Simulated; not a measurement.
# Cs₂CdCl₄: density of states, PBE, PBEsol and LDA

Cs₂CdCl₄, tetragonal, space group I4/mmm (No. 139), a = 5.260 Å and c = 16.880 Å. The same cell was run with PBE, PBEsol and LDA. Each set counts from its own valence-band top. Curves are smoothed (Gaussian, σ = 0.1 eV).

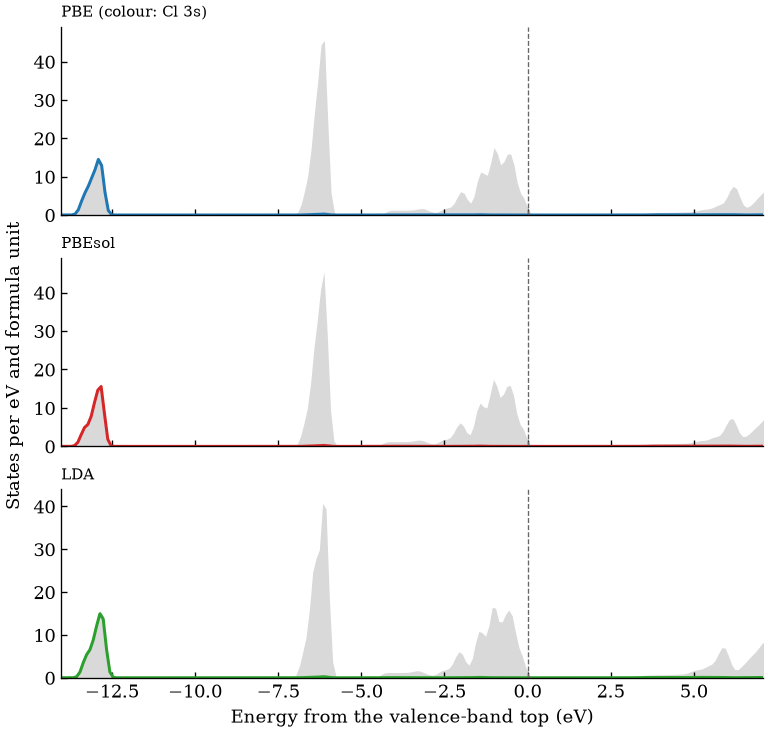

Means are taken over the group of filled bands that holds most of a shell.

| level | gap (eV) | mean energy of filled Cl 3s (eV) | mean energy of filled Cs 5s (eV) | mean energy of filled Cd 4d (eV) |
| --- | --- | --- | --- | --- |
| PBE | 3.39 | −13.01 | −19.31 | −6.35 |
| PBEsol | 3.26 | −12.99 | −19.32 | −6.35 |
| LDA | 3.08 | −12.95 | −19.36 | −6.40 |

PBE gives the widest gap, 3.39 eV, and LDA the narrowest, 3.08 eV. The mean energies in the table differ by less than 0.1 eV.

Unless a measurement is named, the values are calculated.

Measured cost of the runs behind these results (SCF, bands and DOS, Cs2CdCl4, 7 atoms, k-mesh 6×6×6, cutoff 420 eV, dense mesh 12×12×12), all on 4 threads of AMD EPYC 7571, shared host:

| level | wall time |
| --- | --- |
| PBE | 91 s |
| PBEsol | 77 s |
| LDA | 80 s |
